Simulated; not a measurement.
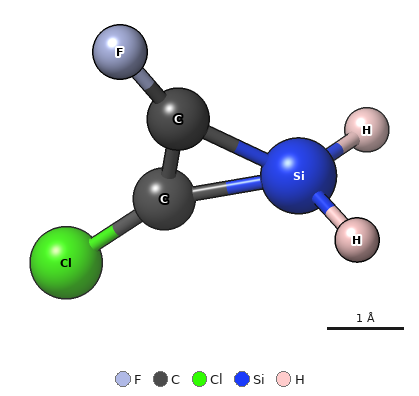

*The structure as given in the input (ball-and-stick view, seen at a tilt).*

# Molecular dynamics, with input and output: C₂H₂ClFSi (part 1 of 2)

The run: molecular dynamics of C₂H₂ClFSi, SMILES FC1=C(Cl)[SiH2]1. Method and program: UKS revPBE-d4/def2-SVP.

The geometry comes from this level: PBE0-D4/def2-TZVP. Figures and captions count atoms from 1; the log counts them from 0 in places.

**Input file**
```yaml
crystal:
  periodic: [false, false, false]
  atoms:
    - {symbol: F, position_ang: [1.107812, -1.313206, 1.514957]}
    - {symbol: C, position_ang: [0.472862, -0.566544, 0.638356]}
    - {symbol: C, position_ang: [-0.516789, -0.735041, -0.226891]}
    - {symbol: Cl, position_ang: [-1.554832, -1.973910, -0.734989]}
    - {symbol: Si, position_ang: [0.136638, 0.969751, -0.254899]}
    - {symbol: H, position_ang: [-0.597892, 2.098344, 0.367536]}
    - {symbol: H, position_ang: [1.013501, 1.452506, -1.349769]}
basis:
  gaussian: {orbitals: def2-SVP}
magnetization: {spin_polarized: true, initial_magnetization: 0}
hamiltonian: {xc: {name: revPBE}, dispersion: d4}
md: {timestep: 2 fs, n_steps: 20, ensemble: nvt_nose_hoover, temperature: 700, initial_velocities: maxwell_boltzmann, seed: 417}
```

Hardware: 2 threads of Arm Neoverse V1, 23 GiB of memory available, shared host.

Launch command:
```bash
dft run in.yaml --threads 2 --pin off --events-out ev --progress --plain --max-ram 4352MiB
```

**Output**
```
Functional definition: revPBE
  name "revPBE"
  cite "Zhang & Yang, Phys. Rev. Lett. 80, 890 (1998) doi:10.1103/PhysRevLett.80.890"
  cite "Perdew, Burke & Ernzerhof, Phys. Rev. Lett. 77, 3865 (1996) doi:10.1103/PhysRevLett.77.3865"
  parameter kappa = 1.245
  parameter beta = 0.06672455060314922
  exchange = pbe_x(kappa = kappa, mu = beta*pi^2/3)
  correlation = pbe_c(beta = beta)
971 factors; their error is unknown
mean field evaluation 1: about -25199.8147 eV, gradient 3.5e1 eV
mean field evaluation 2: about -25184.5791 eV, gradient 6.1e1 eV
mean field evaluation 4: about -25205.7766 eV, gradient 4.7e0 eV
mean field evaluation 8: about -25205.8701 eV, gradient 1.6e-1 eV
mean field evaluation 16: about -25205.7969 eV, gradient 4.8e-5 eV
mean field -25205.79687091 eV, -926.2959499033 hartree, gradient 4.8e-5 eV, S^2 0.000000; 0 other end points of the search recorded, 0 dependent functions left out
the calculation of the forces begins
reference -25205.79690619 eV, -926.2959511996 hartree; 27, 27 occupied and 61, 61 virtual orbitals, 971 factors
md step     0: t =     0.00 fs  T =   700.0 K  F+E_penalty+E_count = -25206.30890741 eV  E_kin = 0.452410 eV  conserved = -25205.85649741 eV  (30 SCF iters)
these checks for a lower state are left out or cut short: starts, cluster_reference, orbital_swaps, neighbouring_geometries, increment
971 factors; their error is unknown
mean field -25205.73989467 eV, -926.2938560649 hartree, gradient 7.3e-6 eV, S^2 0.000000; 0 other end points of the search recorded, 0 dependent functions left out
[... from here on the field's lines of each further geometry are left out, up to the last ...]
md step     1: t =     2.00 fs  T =   622.8 K  F+E_penalty+E_count = -25206.25268816 eV  E_kin = 0.402505 eV  conserved = -25205.85018722 eV  (33 SCF iters, 7 dispersion substeps)
md step     2: t =     4.00 fs  T =   447.1 K  F+E_penalty+E_count = -25206.13072471 eV  E_kin = 0.288984 eV  conserved = -25205.84178193 eV  (32 SCF iters, 7 dispersion substeps)
md step     3: t =     6.00 fs  T =   355.7 K  F+E_penalty+E_count = -25206.06987506 eV  E_kin = 0.229907 eV  conserved = -25205.84010811 eV  (33 SCF iters, 7 dispersion substeps)
md step     4: t =     8.00 fs  T =   382.0 K  F+E_penalty+E_count = -25206.09412535 eV  E_kin = 0.246858 eV  conserved = -25205.84759100 eV  (33 SCF iters, 7 dispersion substeps)
md step     5: t =    10.00 fs  T =   385.0 K  F+E_penalty+E_count = -25206.09953667 eV  E_kin = 0.248833 eV  conserved = -25205.85130909 eV  (32 SCF iters, 7 dispersion substeps)
md step     6: t =    12.00 fs  T =   345.7 K  F+E_penalty+E_count = -25206.06050670 eV  E_kin = 0.223402 eV  conserved = -25205.83806415 eV  (33 SCF iters, 7 dispersion substeps)
md step     7: t =    14.00 fs  T =   438.0 K  F+E_penalty+E_count = -25206.12945400 eV  E_kin = 0.283066 eV  conserved = -25205.84782982 eV  (33 SCF iters, 7 dispersion substeps)
md step     8: t =    16.00 fs  T =   538.8 K  F+E_penalty+E_count = -25206.19855108 eV  E_kin = 0.348238 eV  conserved = -25205.85245102 eV  (34 SCF iters, 7 dispersion substeps)
md step     9: t =    18.00 fs  T =   523.7 K  F+E_penalty+E_count = -25206.18278786 eV  E_kin = 0.338447 eV  conserved = -25205.84730519 eV  (33 SCF iters, 7 dispersion substeps)
md step    10: t =    20.00 fs  T =   477.3 K  F+E_penalty+E_count = -25206.14839868 eV  E_kin = 0.308499 eV  conserved = -25205.84371107 eV  (34 SCF iters, 7 dispersion substeps)
md step    11: t =    22.00 fs  T =   473.8 K  F+E_penalty+E_count = -25206.14731713 eV  E_kin = 0.306229 eV  conserved = -25205.84578522 eV  (35 SCF iters, 7 dispersion substeps)
md step    12: t =    24.00 fs  T =   461.2 K  F+E_penalty+E_count = -25206.14503729 eV  E_kin = 0.298101 eV  conserved = -25205.85258673 eV  (34 SCF iters, 7 dispersion substeps)
md step    13: t =    26.00 fs  T =   342.3 K  F+E_penalty+E_count = -25206.06041243 eV  E_kin = 0.221215 eV  conserved = -25205.84574252 eV  (35 SCF iters, 7 dispersion substeps)
md step    14: t =    28.00 fs  T =   268.1 K  F+E_penalty+E_count = -25206.00344471 eV  E_kin = 0.173262 eV  conserved = -25205.83748981 eV  (35 SCF iters, 7 dispersion substeps)
md step    15: t =    30.00 fs  T =   347.3 K  F+E_penalty+E_count = -25206.06827676 eV  E_kin = 0.224491 eV  conserved = -25205.85196562 eV  (35 SCF iters, 7 dispersion substeps)
md step    16: t =    32.00 fs  T =   356.8 K  F+E_penalty+E_count = -25206.07286634 eV  E_kin = 0.230624 eV  conserved = -25205.85151763 eV  (34 SCF iters, 7 dispersion substeps)
md step    17: t =    34.00 fs  T =   255.1 K  F+E_penalty+E_count = -25205.99866024 eV  E_kin = 0.164902 eV  conserved = -25205.84406902 eV  (32 SCF iters, 7 dispersion substeps)
md step    18: t =    36.00 fs  T =   189.7 K  F+E_penalty+E_count = -25205.95183695 eV  E_kin = 0.122627 eV  conserved = -25205.84034989 eV  (33 SCF iters, 7 dispersion substeps)
md step    19: t =    38.00 fs  T =   230.8 K  F+E_penalty+E_count = -25205.98392782 eV  E_kin = 0.149163 eV  conserved = -25205.84677713 eV  (35 SCF iters, 7 dispersion substeps)
the calculation of the forces begins
reference -25205.50521264 eV, -926.2852316595 hartree; 27, 27 occupied and 61, 61 virtual orbitals, 971 factors
971 factors; their error is unknown
mean field evaluation 192: about -25205.5052 eV, gradient 1.3e-3 eV
mean field -25205.50517758 eV, -926.2852303711 hartree, gradient 8.8e-6 eV, S^2 0.000000; 1 other end points of the search recorded, 0 dependent functions left out
the calculation of the forces begins
reference -25205.50521264 eV, -926.2852316595 hartree; 27, 27 occupied and 61, 61 virtual orbitals, 971 factors
md step    20: t =    40.00 fs  T =   246.5 K  F+E_penalty+E_count = -25206.00088035 eV  E_kin = 0.159305 eV  conserved = -25205.85466562 eV  (33 SCF iters, 7 dispersion substeps)
```

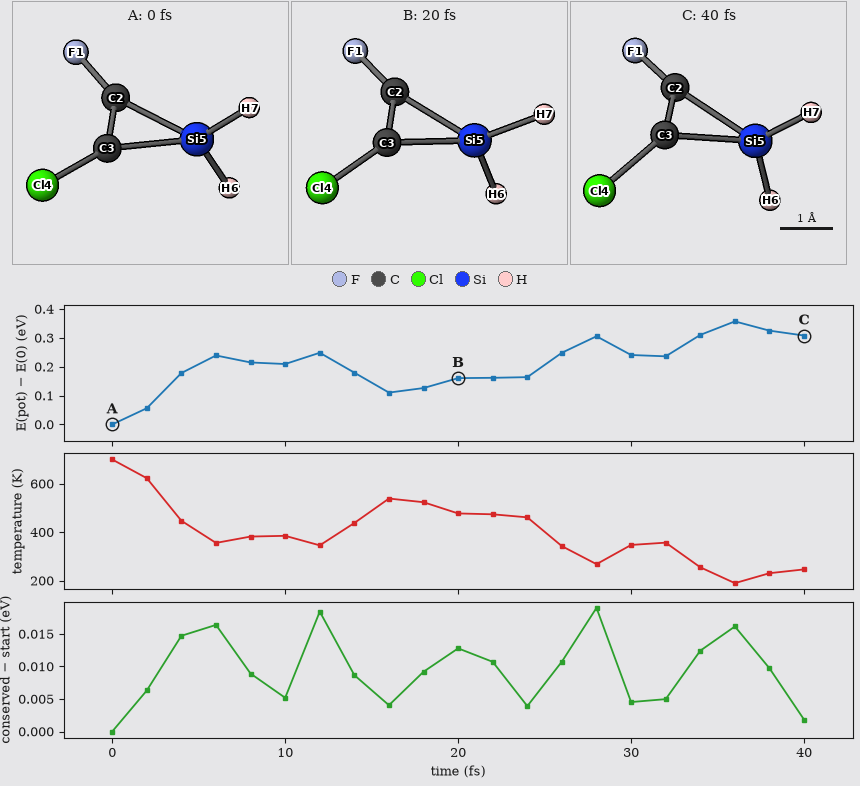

*Frames of the molecular dynamics (ball-and-stick, seen at a tilt) above the curves, on which the letters mark them.*

The trajectory kept here has 21 frames over 40 fs. The temperature starts at 700 K, ranges from 190 to 700 K and averages 332 K over the second half. The potential energy ends 0.308 eV above its first value. The conserved quantity stays within 0.019 eV. After an unweighted best fit of the last frame on the first, the root-mean-square displacement is 0.19 Å.

```
Total energy: -25206.00091541 eV, -926.3034484001 hartree
Atom 0 at     1.136706    -1.252135     1.643200 Å, force     0.223055     0.091549    -0.215420 eV/Å
Atom 1 at     0.661897    -0.617022     0.565598 Å, force    -0.398982    -0.052856     0.458798 eV/Å
Atom 2 at    -0.279518    -0.863337    -0.357189 Å, force    -1.708390     0.456321    -0.460646 eV/Å
Atom 3 at    -1.671105    -1.967974    -0.759498 Å, force     1.541779     0.661373     0.380957 eV/Å
Atom 4 at     0.096669     1.000892    -0.230602 Å, force    -0.368059    -1.570866     0.400845 eV/Å
Atom 5 at    -0.936106     1.871411     0.497905 Å, force     0.513295    -0.129665    -0.321986 eV/Å
Atom 6 at     0.930194     1.582200    -1.292709 Å, force     0.197302     0.544143    -0.242549 eV/Å
Dipole moment:     0.023042     0.443213    -0.028305 e Å
```

**Trajectory as extended XYZ (Å, eV, eV/Å), 21 frames, from step=0 to step=20**
```
7
Properties=species:S:1:pos:R:3:forces:R:3 step=0 time_fs=0.0 energy=-25206.30891 temperature=700.0
F     1.1078   -1.3132    1.5150    0.4490  -0.3914   0.5685
C     0.4729   -0.5665    0.6384    0.6541  -0.0581   0.6356
C    -0.5168   -0.7350   -0.2269   -0.7558  -0.2213  -0.6260
Cl   -1.5548   -1.9739   -0.7350   -0.4394  -0.4764  -0.2331
Si    0.1366    0.9698   -0.2549    0.0573   0.7365  -0.2232
H    -0.5979    2.0983    0.3675   -0.1775   0.2834   0.1468
H     1.0135    1.4525   -1.3498    0.2123   0.1272  -0.2686
7
Properties=species:S:1:pos:R:3:forces:R:3 step=1 time_fs=2.0 energy=-25206.25269 temperature=622.8
F     1.1046   -1.3028    1.5183    0.7012  -0.7634   0.9417
C     0.4793   -0.5826    0.6320    0.2733   0.4926   0.0328
C    -0.5109   -0.7483   -0.2382   -0.2754   0.1210  -0.3716
Cl   -1.5538   -1.9649   -0.7320   -0.7620  -0.8386  -0.3987
Si    0.1322    0.9657   -0.2545    0.6196   0.8743  -0.7467
H    -0.6546    2.0295    0.4480    0.0513   0.2507  -0.1322
H     1.0725    1.4701   -1.3991   -0.6080  -0.1365   0.6747
7
Properties=species:S:1:pos:R:3:forces:R:3 step=2 time_fs=4.0 energy=-25206.13072 temperature=447.1
F     1.1027   -1.2939    1.5236    0.8827  -1.0414   1.2350
C     0.4867   -0.5972    0.6258   -0.1433   0.9300  -0.5804
C    -0.5059   -0.7612   -0.2506    0.3264   0.5018  -0.0210
Cl   -1.5536   -1.9568   -0.7295   -1.0979  -1.1991  -0.5600
Si    0.1285    0.9629   -0.2552    0.6660   0.8770  -0.6683
H    -0.7093    1.9703    0.5233    0.3336   0.1336  -0.4524
H     1.1083    1.4825   -1.4225   -0.9675  -0.2018   1.0470
7
Properties=species:S:1:pos:R:3:forces:R:3 step=3 time_fs=6.0 energy=-25206.06988 temperature=355.7
F     1.1027   -1.2871    1.5314    0.9013  -1.1215   1.3014
C     0.4936   -0.6087    0.6178   -0.3274   1.1328  -0.8814
C    -0.4999   -0.7724   -0.2631    0.8030   0.8041   0.2452
Cl   -1.5546   -1.9500   -0.7275   -1.3829  -1.4903  -0.6868
Si    0.1258    0.9612   -0.2568    0.4276   0.6964  -0.2723
H    -0.7512    1.9162    0.5814    0.5235   0.0952  -0.6781
H     1.1068    1.4871   -1.4058   -0.9452  -0.1168   0.9720
7
Properties=species:S:1:pos:R:3:forces:R:3 step=4 time_fs=8.0 energy=-25206.09412 temperature=382.0
F     1.1045   -1.2826    1.5419    0.7251  -0.9731   1.0686
C     0.4994   -0.6166    0.6069   -0.1377   1.0638  -0.6932
C    -0.4912   -0.7811   -0.2749    0.9716   0.9220   0.3016
Cl   -1.5571   -1.9448   -0.7264   -1.5465  -1.6430  -0.7512
Si    0.1237    0.9605   -0.2588   -0.0352   0.3024   0.3603
H    -0.7731    1.8656    0.6134    0.5416   0.1852  -0.7269
H     1.0692    1.4871   -1.3517   -0.5189   0.1427   0.4408
7
Properties=species:S:1:pos:R:3:forces:R:3 step=5 time_fs=10.0 energy=-25206.09954 temperature=385.0
F     1.1078   -1.2801    1.5545    0.4141  -0.6690   0.6029
C     0.5048   -0.6211    0.5937    0.3773   0.8045  -0.0741
C    -0.4795   -0.7868   -0.2857    0.7747   0.8103   0.1209
Cl   -1.5612   -1.9414   -0.7260   -1.5455  -1.6236  -0.7409
Si    0.1215    0.9603   -0.2603   -0.7141  -0.3478   1.2172
H    -0.7742    1.8221    0.6176    0.3507   0.4006  -0.5566
H     1.0116    1.4927   -1.2808    0.3427   0.6250  -0.5694
```

Time and hardware: the run behind this (7 atoms in its input) took 49 s (wall time) on 2 threads of Arm Neoverse V1. The machine was shared, and the program was a development build.
